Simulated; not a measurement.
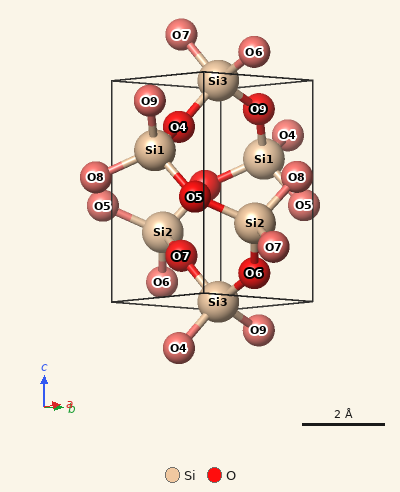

The starting structure (ball-and-stick view of the cell of the calculation, seen at an oblique angle; neighbours outside the cell are drawn fainter; atoms are numbered from 1 in the order of the input).

**Geometry relaxation, with input and output: SiO2 (part 1 of 2)**

System: SiO2 (9 atoms in the cell).
Method: DFT, r2SCAN, plane-wave PAW, default files, scalar-relativistic, no spin polarisation.

The structure derives from an entry of the Crystallography Open Database. It belongs to a series of runs on one base structure; here: functional r2SCAN, ions relaxed at fixed cell. Figures and captions count atoms from 1; the log counts them from 0 in places.

The input
```yaml
crystal:
  lattice:
    - [4.91636, 0.0, 0.0]
    - [-2.45818, 4.2576926541, 0.0]
    - [0.0, 0.0, 5.4084]
  atoms:
    - { symbol: Si, position: [0.46973, 0.0, 0.6666666667] }
    - { symbol: Si, position: [0.0, 0.46973, 0.3333333333] }
    - { symbol: Si, position: [0.53027, 0.53027, 0.0] }
    - { symbol: O, position: [0.41354, 0.26758, 0.78558] }
    - { symbol: O, position: [0.73242, 0.14596, 0.4522466667] }
    - { symbol: O, position: [0.85404, 0.58646, 0.1189133333] }
    - { symbol: O, position: [0.26758, 0.41354, 0.21442] }
    - { symbol: O, position: [0.14596, 0.73242, 0.5477533333] }
    - { symbol: O, position: [0.58646, 0.85404, 0.8810866667] }
kpoints:
  mp_grid: { grid: [6, 6, 5] }
scf:
  occupations: { method: fermi_dirac, width: 0.01 }
hamiltonian:
  xc: r2scan
  pseudopotentials: { kind: paw }
output:
  forces: true
  stress: true
  populations: true
  efg: { quadrupole_moments_barn: { O: -0.02558 }, contact_densities: true }
  write_density: true
  write_potential: true
  elf: true
  volumetric_format: npy
relax:
  f_tol: 0.02
  max_steps: 60
```

Hardware: 1 thread of Arm Neoverse V2, 24 GiB of memory available, shared host.

Run as:
```bash
dft run input.yaml --threads 1 --pin off --max-ram 3072MiB --backend cpu --events-out ev --progress --plain --runs-dir out
```

Log
```
Warning: output.stress: scf.convergence.dr2_threshold = 1e-7 eV (the SCF's general default) is looser than the 9e-10 eV advised for a printed stress (1e-10 eV for each atom of the cell: 9). What an SCF threshold leaves in a stress goes as its square root, and in the free energy as the threshold itself, and one threshold admits the most on a small cell: of the crystals measured, under no hybrid functional and no lock of the moments, on runs that ended without the residual-converged pass, on stresses that held no estimate of that error, the worst erred by over 100 MPa in a component at 1e-7 eV an atom and by under 5 at 1e-10. Every solve of this run answers to scf.convergence.dr2_threshold, and the tensor of one is reported: a single SCF on the reported geometry and on this run's grids (its basis.xc_grid and basis.ecutrho_ratio typed), with scf.convergence.dr2_threshold at 9e-10 eV or tighter, prints it and tightens no other solve. Else set scf.convergence.dr2_threshold to 9e-10 eV or tighter. The threshold is an SCF's pass mark: one that does not reach it within its budget of iterations ends unconverged, or closes short of it on a stop that the run arms, and scf.convergence.dr2_threshold's page says what that costs each kind of run
Engine: dft, aarch64-unknown-linux-gnu
Pseudopotentials: kind: paw
Pseudopotential: Si, paw, valence charge 4, recommended cutoff 500 eV (meta_gga), Si.paw
Pseudopotential: O, paw, valence charge 6, recommended cutoff 500 eV (meta_gga), O.paw
Functional definition: r2SCAN
  parameter k0 = 0.174
  parameter k1 = 0.065
  parameter a1 = 4.9479
  exchange = r2scan_x(k0 = k0, k1 = k1, a1 = a1)
  correlation = r2scan_c
Crystal: 9 atoms, lattice volume = 113.211 Å³
Basis set: ecut = 500 eV, 2869 PW (Γ), exchange–correlation on 144×144×160 points (64 copies of the dense FFT grid, shifted against one another)
Bands: 33, of which v1, the nominal top of the filled ones, is band 24 counted from 1 (23 counted from 0)
Symmetry: 6 space group operations
Space group: P3221 (ITA 154), of the structure as read, at distance tolerance 4.8e-5 Å
k-points: 27 of 180 (time reversal used)
Non-local potential: Si, projectors of the file, l = 0: 2, l = 1: 2, l = 2: 2
Non-local potential: O, projectors of the file, l = 0: 2, l = 1: 2, l = 2: 1
PAW form: soft (Blöchl's): semilocal exchange-correlation on the pseudo side does not see the compensation charge
PAW frozen core: Si, regenerated for the run's functional (the file was generated under x = pbe(κ = 0.804, μ = 0.2195149727645171), c = pbe(β = 0.06672455060314922))
PAW frozen core: O, regenerated for the run's functional (the file was generated under x = pbe(κ = 0.804, μ = 0.2195149727645171), c = pbe(β = 0.06672455060314922))
PAW one-centre angular grid: Si, 302 points (default); XC on 160 Gauss nodes
PAW one-centre angular grid: O, 302 points (default); XC on 160 Gauss nodes
Initial density: superposition of atomic densities (neutral atoms: chi_scale 0, normalization atom), corrected by the library's trained network
Initial wavefunctions: pseudopotential atomic-orbital guess
Functional: x = r2scan, c = r2scan; τ floored in thin density (d = 2e-4 eV/Å³)
SCF iter   1: F=—  HF=-5340.032481 eV  |F-HF|=—  |Δ(HF+E_count)|=         —  Δρ=7.00e-3  dr2=5.61e-2  dr2_τ=8.02e-1  ethr=1.77e-3  ⟨swp⟩=7.3  Hψ=4726  notcnv=0
preconditioner: auto → Resta (q_TF=auto, 2.365 Å⁻¹)  ε∞=2.8  [insulator: Δε(μ)=6.666 eV  Ē_g=18.258 eV  σ=0.010 eV  W_gap=1.00  n_scr=22 (ndim 8)  ℏωp=24.2 eV  f_vac=0.112  D(μ)=0.00/eV (n_scr^D=0)  ε∞_Penn≈2.8]
SCF iter   2: F=—  HF=-5340.288966 eV  |F-HF|=—  |Δ(HF+E_count)|=   2.56e-1  Δρ=4.69e-3  dr2=1.73e-2  dr2_τ=1.26e-3  ethr=1.17e-4  ⟨swp⟩=3.3  Hψ=2112  notcnv=0  defer=68
SCF iter   3: F=—  HF=-5340.286299 eV  |F-HF|=—  |Δ(HF+E_count)|=   2.67e-3  Δρ=6.14e-4  dr2=3.14e-4  dr2_τ=1.62e-4  ethr=3.61e-5  ⟨swp⟩=2.0  Hψ=1484  notcnv=0  defer=68
SCF iter   4: F=—  HF=-5340.286336 eV  |F-HF|=—  |Δ(HF+E_count)|=   3.76e-5  Δρ=2.40e-4  dr2=3.36e-5  dr2_τ=2.67e-6  ethr=6.55e-7  ⟨swp⟩=2.0  Hψ=1645  notcnv=0  defer=68
SCF iter   5: F=—  HF=-5340.286340 eV  |F-HF|=—  |Δ(HF+E_count)|=   3.62e-6  Δρ=9.99e-5  dr2=1.01e-5  dr2_τ=5.43e-7  ethr=7.00e-8  ⟨swp⟩=2.0  Hψ=1457  notcnv=0  defer=68
SCF iter   6: F=-5340.286340 eV  HF=-5340.286340 eV  |F-HF|=8.73e-7  |Δ(HF+E_count)|=   4.57e-7  Δρ=5.42e-5  dr2=3.00e-6  dr2_τ=5.31e-8  ethr=2.08e-8  ⟨swp⟩=9.1  Hψ=6020  notcnv=0
SCF 1 converged in 6 iterations: F = -5340.286340 eV  dr2 = 3.00e-6
  greatest PAW one-centre occupation: 0.870 electrons in one spin orbital (limit 2), on the O atom at site 7 (counted from 0), in its partial waves of l = 0
relax step   1: F+E_penalty+E_count = -5340.28633955 eV  Δ(F+E_penalty+E_count) = +0.000e0 eV  max|allowed force component| = 9.749e-2 eV/Å  Δτ_max = 0.0000 Å  (6 SCF iters, dr2 threshold 1.00e-5 eV, accepted)
Initial density: handed on by an earlier stage of this run
Initial wavefunctions: those handed on with the density
iter 1 solved again at ethr=4.02e-7 eV; its pass at ethr=3.10e-3 eV (dr2=1.93e-4 eV) is discarded
SCF iter   1: F=—  HF=-5340.287609 eV  |F-HF|=—  |Δ(HF+E_count)|=         —  Δρ=5.06e-4  dr2=2.05e-4  dr2_τ=2.21e-3  ethr=4.02e-7  ⟨swp⟩=3.0  Hψ=3038  notcnv=0  defer=68
preconditioner: auto → Resta (q_TF=auto, 2.365 Å⁻¹)  ε∞=2.8  [insulator: Δε(μ)=6.633 eV  Ē_g=18.173 eV  σ=0.010 eV  W_gap=1.00  n_scr=22 (ndim 8)  ℏωp=24.2 eV  f_vac=0.111  D(μ)=0.00/eV (n_scr^D=0)  ε∞_Penn≈2.8]
SCF iter   2: F=—  HF=-5340.287599 eV  |F-HF|=—  |Δ(HF+E_count)|=   9.30e-6  Δρ=2.80e-4  dr2=6.82e-5  dr2_τ=3.00e-6  ethr=4.02e-7  ⟨swp⟩=2.3  Hψ=1550  notcnv=0  defer=68
SCF iter   3: F=—  HF=-5340.287584 eV  |F-HF|=—  |Δ(HF+E_count)|=   1.53e-5  Δρ=6.17e-5  dr2=2.35e-6  dr2_τ=4.80e-7  ethr=1.42e-7  ⟨swp⟩=2.0  Hψ=1332  notcnv=0  defer=68
SCF iter   4: F=-5340.287585 eV  HF=-5340.287585 eV  |F-HF|=2.26e-7  |Δ(HF+E_count)|=   6.77e-7  Δρ=2.39e-5  dr2=3.22e-7  dr2_τ=2.94e-8  ethr=1.24e-9  ⟨swp⟩=9.2  Hψ=5941  notcnv=0
SCF 2 converged in 4 iterations: F = -5340.287585 eV  dr2 = 3.22e-7
  greatest PAW one-centre occupation: 0.870 electrons in one spin orbital (limit 2), on the O atom at site 8 (counted from 0), in its partial waves of l = 0
relax step   2: F+E_penalty+E_count = -5340.28758482 eV  Δ(F+E_penalty+E_count) = -1.245e-3 eV  max|allowed force component| = 6.901e-2 eV/Å  Δτ_max = 0.0028 Å  (4 SCF iters, dr2 threshold 5.94e-7 eV, accepted)
SCF iter   1: F=—  HF=-5340.289287 eV  |F-HF|=—  |Δ(HF+E_count)|=         —  Δρ=2.03e-3  dr2=3.08e-3  dr2_τ=3.88e-2  ethr=7.56e-5  ⟨swp⟩=3.6  Hψ=2335  notcnv=0  defer=74
preconditioner: auto → Resta (q_TF=auto, 2.365 Å⁻¹)  ε∞=2.8  [insulator: Δε(μ)=6.606 eV  Ē_g=18.123 eV  σ=0.010 eV  W_gap=1.00  n_scr=22 (ndim 8)  ℏωp=24.2 eV  f_vac=0.109  D(μ)=0.00/eV (n_scr^D=0)  ε∞_Penn≈2.8]
SCF iter   2: F=—  HF=-5340.289060 eV  |F-HF|=—  |Δ(HF+E_count)|=   2.27e-4  Δρ=1.11e-3  dr2=1.04e-3  dr2_τ=4.20e-5  ethr=6.41e-6  ⟨swp⟩=2.0  Hψ=1841  notcnv=0  defer=74
SCF iter   3: F=—  HF=-5340.288795 eV  |F-HF|=—  |Δ(HF+E_count)|=   2.65e-4  Δρ=3.05e-4  dr2=5.75e-5  dr2_τ=1.68e-5  ethr=2.18e-6  ⟨swp⟩=2.0  Hψ=1475  notcnv=0  defer=74
SCF iter   4: F=—  HF=-5340.288803 eV  |F-HF|=—  |Δ(HF+E_count)|=   8.62e-6  Δρ=1.22e-4  dr2=8.02e-6  dr2_τ=8.06e-7  ethr=1.20e-7  ⟨swp⟩=2.0  Hψ=1282  notcnv=0  defer=74
SCF iter   5: F=—  HF=-5340.288809 eV  |F-HF|=—  |Δ(HF+E_count)|=   6.06e-6  Δρ=7.58e-5  dr2=4.64e-6  dr2_τ=6.72e-7  ethr=1.67e-8  ⟨swp⟩=2.0  Hψ=1465  notcnv=0  defer=74
SCF iter   6: F=—  HF=-5340.288809 eV  |F-HF|=—  |Δ(HF+E_count)|=   8.86e-7  Δρ=2.01e-5  dr2=3.39e-7  dr2_τ=8.80e-9  ethr=9.66e-9  ⟨swp⟩=2.3  Hψ=1237  notcnv=0  defer=74
SCF iter   7: F=-5340.288808 eV  HF=-5340.288808 eV  |F-HF|=1.13e-9  |Δ(HF+E_count)|=   1.13e-7  Δρ=1.28e-6  dr2=1.69e-9  dr2_τ=8.29e-11  ethr=2.08e-10  ⟨swp⟩=8.9  Hψ=5592  notcnv=0
SCF 3 converged in 7 iterations: F = -5340.288808 eV  dr2 = 1.69e-9
relax step   3: F+E_penalty+E_count = -5340.28880849 eV  Δ(F+E_penalty+E_count) = -1.224e-3 eV  max|allowed force component| = 1.485e-1 eV/Å  Δτ_max = 0.0119 Å  (7 SCF iters, accepted)
SCF iter   1: F=—  HF=-5340.289920 eV  |F-HF|=—  |Δ(HF+E_count)|=         —  Δρ=6.26e-4  dr2=3.15e-4  dr2_τ=2.25e-3  ethr=5.36e-6  ⟨swp⟩=3.4  Hψ=2333  notcnv=0  defer=70
preconditioner: auto → Resta (q_TF=auto, 2.365 Å⁻¹)  ε∞=2.8  [insulator: Δε(μ)=6.609 eV  Ē_g=18.130 eV  σ=0.010 eV  W_gap=1.00  n_scr=22 (ndim 8)  ℏωp=24.2 eV  f_vac=0.109  D(μ)=0.00/eV (n_scr^D=0)  ε∞_Penn≈2.8]
SCF iter   2: F=—  HF=-5340.290024 eV  |F-HF|=—  |Δ(HF+E_count)|=   1.04e-4  Δρ=3.24e-4  dr2=9.17e-5  dr2_τ=2.70e-6  ethr=6.56e-7  ⟨swp⟩=3.0  Hψ=1928  notcnv=0  defer=70
SCF iter   3: F=-5340.289996 eV  HF=-5340.289995 eV  |F-HF|=2.16e-7  |Δ(HF+E_count)|=   2.90e-5  Δρ=6.38e-5  dr2=2.53e-6  dr2_τ=5.98e-7  ethr=2.30e-8  ⟨swp⟩=8.9  Hψ=6953  notcnv=0
SCF 4 converged in 3 iterations: F = -5340.289996 eV  dr2 = 2.53e-6
relax step   4: F+E_penalty+E_count = -5340.28999570 eV  Δ(F+E_penalty+E_count) = -1.187e-3 eV  max|allowed force component| = 5.584e-3 eV/Å  Δτ_max = 0.0036 Å  (3 SCF iters, dr2 threshold 1.11e-5 eV, accepted)
iter 1 solved again at ethr=5.28e-9 eV; its pass at ethr=3.10e-3 eV (dr2=2.53e-6 eV) is discarded
SCF iter   1: F=—  HF=-5340.289995 eV  |F-HF|=—  |Δ(HF+E_count)|=         —  Δρ=6.38e-5  dr2=2.53e-6  dr2_τ=5.98e-7  ethr=5.28e-9  ⟨swp⟩=1.0  Hψ=2430  notcnv=0  defer=70
preconditioner: auto → Resta (q_TF=auto, 2.365 Å⁻¹)  ε∞=2.8  [insulator: Δε(μ)=6.610 eV  Ē_g=18.130 eV  σ=0.010 eV  W_gap=1.00  n_scr=22 (ndim 8)  ℏωp=24.2 eV  f_vac=0.109  D(μ)=0.00/eV (n_scr^D=0)  ε∞_Penn≈2.8]
SCF iter   2: F=—  HF=-5340.289996 eV  |F-HF|=—  |Δ(HF+E_count)|=   6.82e-7  Δρ=3.06e-5  dr2=6.00e-7  dr2_τ=2.80e-8  ethr=5.28e-9  ⟨swp⟩=2.0  Hψ=1314  notcnv=0  defer=70
SCF iter   3: F=-5340.289996 eV  HF=-5340.289996 eV  |F-HF|=3.38e-9  |Δ(HF+E_count)|=   1.05e-7  Δρ=6.06e-6  dr2=3.71e-8  dr2_τ=5.36e-9  ethr=2.08e-10  ⟨swp⟩=7.0  Hψ=5985  notcnv=0
SCF 5 converged in 3 iterations: F = -5340.289996 eV  dr2 = 3.71e-8
relax step   5: F+E_penalty+E_count = -5340.28999627 eV  Δ(F+E_penalty+E_count) = -5.747e-7 eV  max|allowed force component| = 5.441e-3 eV/Å  Δτ_max = 0.0000 Å  (3 SCF iters, accepted)
NSCF: frozen V_eff on 27 k-points
the band table was solved once a step of the walk had ended and its energy, with any forces and stress, was formed, with the checks that follow a solve (4902 applications of the Hamiltonian). They found nothing against the state; the energy, forces and stress were not computed again (output.eigenvalues in the input reference)
iter 1 solved again at ethr=7.73e-11 eV; its pass at ethr=3.10e-3 eV (dr2=3.71e-8 eV) is discarded
SCF iter   1: F=—  HF=-5340.289996 eV  |F-HF|=—  |Δ(HF+E_count)|=         —  Δρ=6.06e-6  dr2=3.71e-8  dr2_τ=5.36e-9  ethr=7.73e-11  ⟨swp⟩=1.0  Hψ=2862  notcnv=0
preconditioner: auto → Resta (q_TF=auto, 2.365 Å⁻¹)  ε∞=2.8  [insulator: Δε(μ)=6.610 eV  Ē_g=18.128 eV  σ=0.010 eV  W_gap=1.00  n_scr=22 (ndim 8)  ℏωp=24.2 eV  f_vac=0.109  D(μ)=0.00/eV (n_scr^D=0)  ε∞_Penn≈2.8]
SCF iter   2: F=-5340.289996 eV  HF=-5340.289996 eV  |F-HF|=7.62e-9  |Δ(HF+E_count)|=   4.89e-9  Δρ=2.57e-6  dr2=9.70e-9  dr2_τ=7.23e-10  ethr=7.73e-11  ⟨swp⟩=7.9  Hψ=4961  notcnv=0
SCF 6 converged in 2 iterations: F = -5340.289996 eV  dr2 = 9.70e-9
```

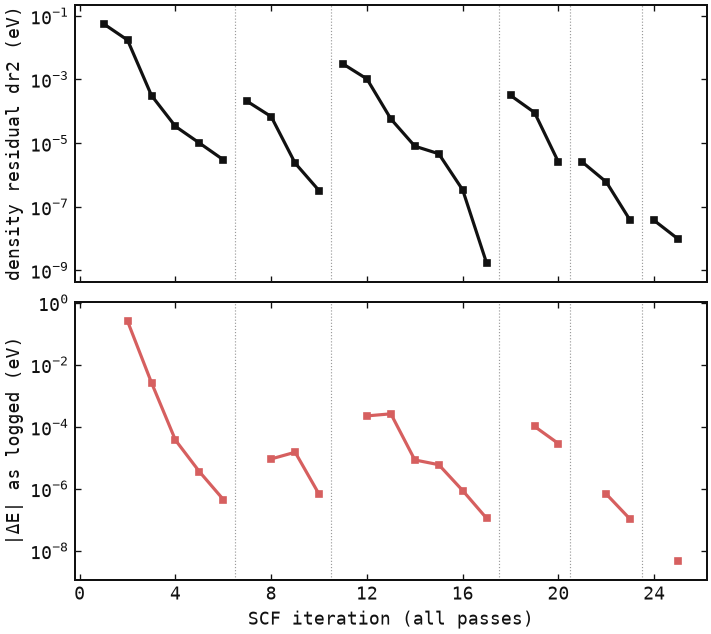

Convergence of the self-consistent field: density residual dr2 and size of the energy change against the SCF iteration. Dotted lines part the SCF passes that the log prints in full.

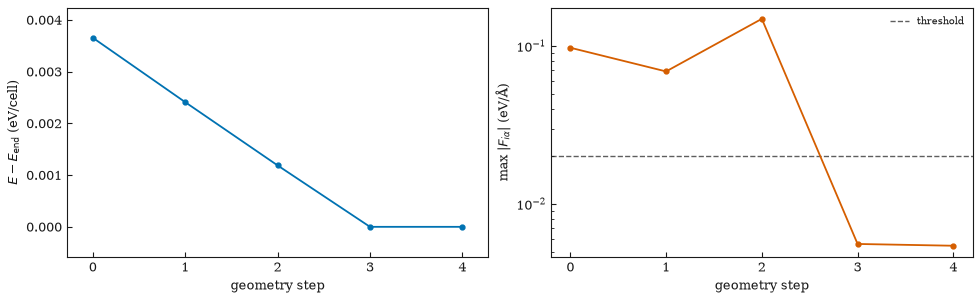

Progress of the relaxation, step by step (the first geometry is step 0 here and step 1 in the log).

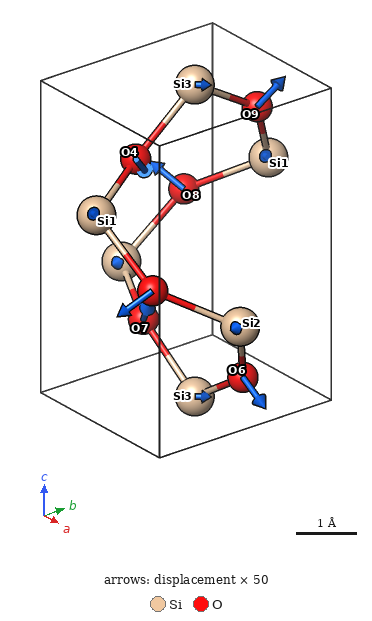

The starting structure with the displacements as blue arrows, magnified 50 times (ball-and-stick view of the cell of the calculation, seen slightly off an axis). The energy falls by 3.7 meV per cell of the calculation in 4 geometry steps. The largest force component goes from 0.097 to 0.0054 eV/Å. The largest moves, 0.015 Å, are those of O4, O5, O6, O7, O8 and O9. By element the largest moves are O 0.015 Å, Si 0.006 Å. The cell stays as it was. Among the contacts that change: Si1–O4 1.607 → 1.612 Å. The space group stays P3_221 (No. 154). (Atoms are counted from 1 in the order of the input.)

```
NSCF: frozen V_eff on 27 k-points
the band table was solved once a step of the walk had ended and its energy, with any forces and stress, was formed, with the checks that follow a solve (4010 applications of the Hamiltonian). They found nothing against the state; the energy, forces and stress were not computed again (output.eigenvalues in the input reference)
SCF converged after 2 iterations
Free energy (F): -5340.289996 eV
Harris-Foulkes:  -5340.289996 eV  (|F-HF|=7.62e-9)
Internal energy: -5340.289996 eV  (E = F + TS)
E sigma→0 (E₀):  -5340.289996 eV
Fermi energy:    5.382512 eV
--- Per-component energies (eV) ---
  E_band       = -240.421077
  E_kinetic    = 1215.548939
  E_local      = -2946.134707  (includes V_loc(G=0)·N_el)
  E_nonlocal   = 353.968626
  E_hartree    = 1059.797486
  E_xc         = -600.500741
  E_vxc        = -794.758210  (∫ρ·V_xc dr)
  E_paw        = -2525.591997  (= ΣΔE_a)
  E_vpaw       = -238.533463  (= ΣTr[D̂ρ^β])
  E_aug_tail   = 0.006436  (compensation charges beyond the density's cutoff)
  E_vtau       = 49.886818  (kinetic-family band-sum trace: ∫τ·v_τ [+ j·A + Jᵃ·Aᵃ] dr)
  E_ewald      = -1896.963094
  E_core_change = -0.420944  (= ΣΔE_core)
  E_smearing   = -0.000000  (= −TS)
  E_closure    = 0.000000  (closes the sum)
  Σ components = -5340.289996   (vs F -5340.289996, Δ=0.00e0)
--- Forces (eV/Å), atoms counted from 1 ---
  atom   1  Si    -0.00068391    -0.00000000     0.00000000
  atom   2  Si     0.00034195    -0.00059228     0.00000000
  atom   3  Si     0.00034195     0.00059228    -0.00000000
  atom   4  O      0.00407016     0.00374795    -0.00204500
  atom   5  O     -0.00528090     0.00165089    -0.00204500
  atom   6  O      0.00121074    -0.00539884    -0.00204500
  atom   7  O      0.00121074     0.00539884     0.00204500
  atom   8  O      0.00407016    -0.00374795     0.00204500
  atom   9  O     -0.00528090    -0.00165089     0.00204500
  max |Σ_I F_I| component: 8.46e-17 eV/Å
--- Stress (GPa, compression-positive) ---
        0.121449       0.000000       0.000000
        0.000000       0.121449      -0.000000
        0.000000       0.000000       0.211876
  P = ⅓ Tr σ = 0.1516 GPa (1.516 kbar)
```

The run behind this (9 atoms in its input) took 1.8 min of wall time on one thread of Arm Neoverse V2. The machine was shared, so the time is rough. The program was a development build.
